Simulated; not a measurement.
TiAl₃

```
Ti Al
1.0
     3.84545    0.00000    0.00000
     0.00000    3.84545    0.00000
     0.00000    0.00000    8.62171
Ti Al
2 6
Direct
  0.00000 0.00000 0.00000
  0.50000 0.50000 0.50000
  0.00000 0.50000 0.25000
  0.50000 0.00000 0.75000
  0.50000 0.00000 0.25000
  0.00000 0.50000 0.75000
  0.00000 0.00000 0.50000
  0.50000 0.50000 0.00000
```

Space group I4/mmm; a generated structure, not necessarily the stable one; computed without spin polarisation.

Method: DFT PBE, scalar-relativistic, plane waves, PAW.

The density is the valence pseudo-density of a PAW calculation; it isn't the true density close to the nuclei.

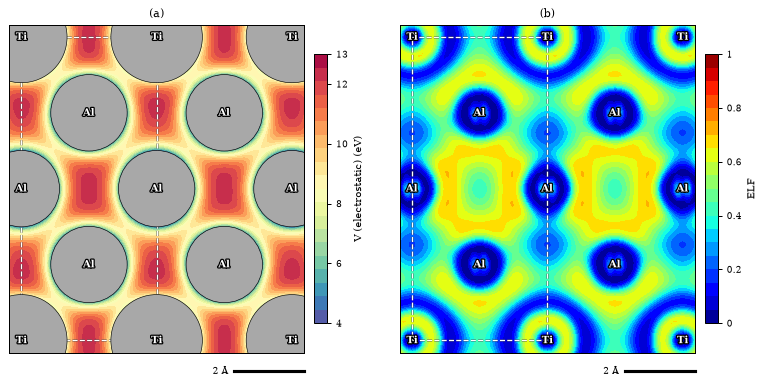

Figure 1. (a) electrostatic potential (local pseudopotential plus Hartree) felt by an electron; (b) ELF on the (010) plane of the conventional cell. Grey discs cover the atomic cores in the potential map.

> What do the fields say about this system?

- Atoms in the plane: Ti and Al.
- Ti–Al (2.89 Å): the ELF is about 0.40 at the midpoint.
- Al–Al (2.89 Å): the ELF peaks at about 0.60 between the atoms.
- The features right at Ti lie inside the PAW spheres, where the map follows smoothed inner orbitals and isn't to be read closely.
- Outside the cores the potential energy rises away from the atoms and is highest about 1.9 Å from the nearest atoms; its zero is arbitrary.

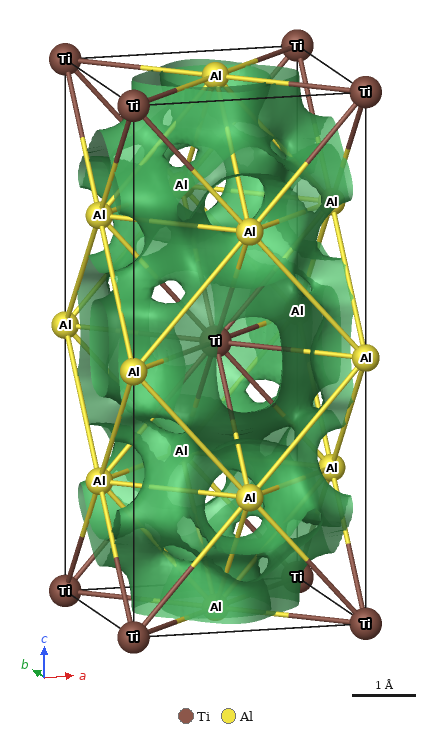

Figure 2. Isosurface of the electron localisation function at 0.6 (green), seen slightly off an axis. Core shells and regions of very low density are left out. Sticks mark near contacts.

> Identify the bonds, lone pairs and shells in this picture.

The surface consists of one network that runs through the whole crystal, counted in one cell of 8 atoms. Any copies at cell faces, edges or corners count once. Profiles from the grid: Ti–Al (2.72 Å): the ELF is about 0.35 at the midpoint. Al–Al (2.72 Å): the ELF peaks at about 0.70 between the atoms.

> Does the calculation make it a metal, or give it a gap?

It is gapless in this calculation (a metal or semimetal).

> What Bader charges does the calculation give?

Electrons move from Ti towards Al. Bader charges: Ti +0.81 and Al −0.27 e.

The PBE single point behind this (4 atoms in its input) took 64 s of wall time on one thread of Arm Neoverse V2, with a peak memory of 0.61 GiB. The command was `dft run input.yaml --threads 1 --pin off --max-ram 2560MiB --backend cpu --events-out ev --progress --plain --runs-dir out`. The host was shared with other jobs. The program was a development build.
